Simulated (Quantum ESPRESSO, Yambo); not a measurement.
A series of runs on SnO2 (Cassiterite).

```xyz
6
Lattice="4.7380 0.0000 0.0000 0.0000 4.7380 0.0000 0.0000 0.0000 3.1865" Properties=species:S:1:pos:R:3 pbc="T T T"
Sn    0.0000    0.0000    0.0000
Sn    2.3690    2.3690    1.5933
O     1.4550    1.4550    0.0000
O     0.9140    3.8240    1.5933
O     3.2830    3.2830    0.0000
O     3.8240    0.9140    1.5933
```

The cell and positions come from the Crystallography Open Database and are kept as given unless a step says otherwise.

G0W0 on PBE (4×4×4 mesh, Godby-Needs plasmon pole) with the screening cutoff raised and the other setting held. Program: Yambo 5.3.0.

```
                            run  1000 × cutoff^(−3/2) (eV^(−3/2))  G0W0 gap (eV)
88 bands, screening to 238.1 eV                            0.2722          2.838
88 bands, screening to 190.5 eV                            0.3803          2.828
 88 bands, screening to 74.8 eV                             1.546          2.740
 88 bands, screening to 47.6 eV                             3.045          2.736
```

Fit the values against 1000 × cutoff^(−3/2) by a straight line and predict the withheld run, 88 bands, screening to 149.7 eV (1000 × cutoff^(−3/2) = 0.546). How good is the prediction?

Least squares: the means are x = 1.311 and y = 2.785 eV; Σ(x − x̄)(y − ȳ) = -0.19 and Σ(x − x̄)² = 5.007, so the slope is -0.03794.

G0W0: 2.835 −0.0379 x eV, with an r.m.s. residual of 0.022 eV. It predicts 2.814 eV; the run gave 2.810 eV, a miss of −0.004 eV, 4 % of the range of the series. The miss is well under the scatter of the fit, which is partly luck.

With all rows in place the slope between neighbours lies between -0.108 and -0.002048, so the series is no line and its intercept is not to be trusted; the two rows nearest to it give 2.865 eV.

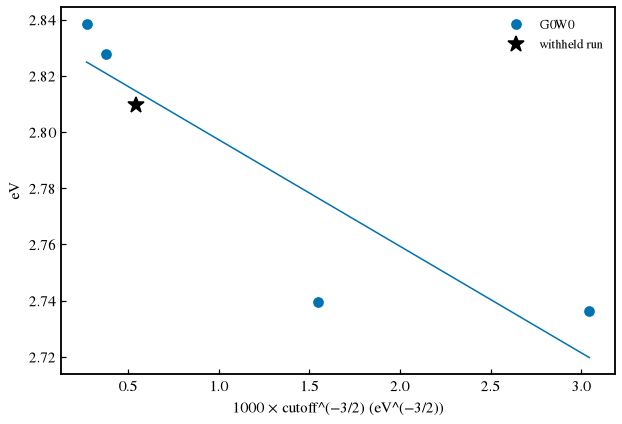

The fit and the withheld run.

Bands and cutoff are coupled, so one setting never gives the basis limit.

Limits: not at the basis limit; no spin-orbit coupling; coarse k mesh.

Measured cost of this study's runs, whether or not they are used above (PBE, SnO2, 6 atoms, cutoff 84 Ry), on shared hosts:

| program | run | k-mesh | bands | hardware | wall time |
| --- | --- | --- | --- | --- | --- |
| Quantum ESPRESSO's pw.x | SCF | 4×4×6 | – | 8 MPI ranks of Arm Neoverse V2 | 20 s |
| Quantum ESPRESSO's pw.x | states at fixed density | 4×4×4 | 247 | 8 MPI ranks of Arm Neoverse V2 | 53 s |

Each time is that of one step. Some steps read the files of earlier runs, which need not all be listed here.

[Paths, hosts, dates, memory and timing lines, banners, echoed tables and standing remarks are left out of the program output.]

[Logs are printed without paths, hosts, clocks, repeated set-up lines and the standing remarks that a program may print on its own settings, such as how far it seeks lower states.]

[Runs of the session that timed out or met a known fault of the program may be left out.]

[Hosts, paths, dates, database ids (printed as entryN), source tags and the programs' standing remarks are cut or masked in the printed files.]

[This study's Quantum ESPRESSO runs used version 7.5.]
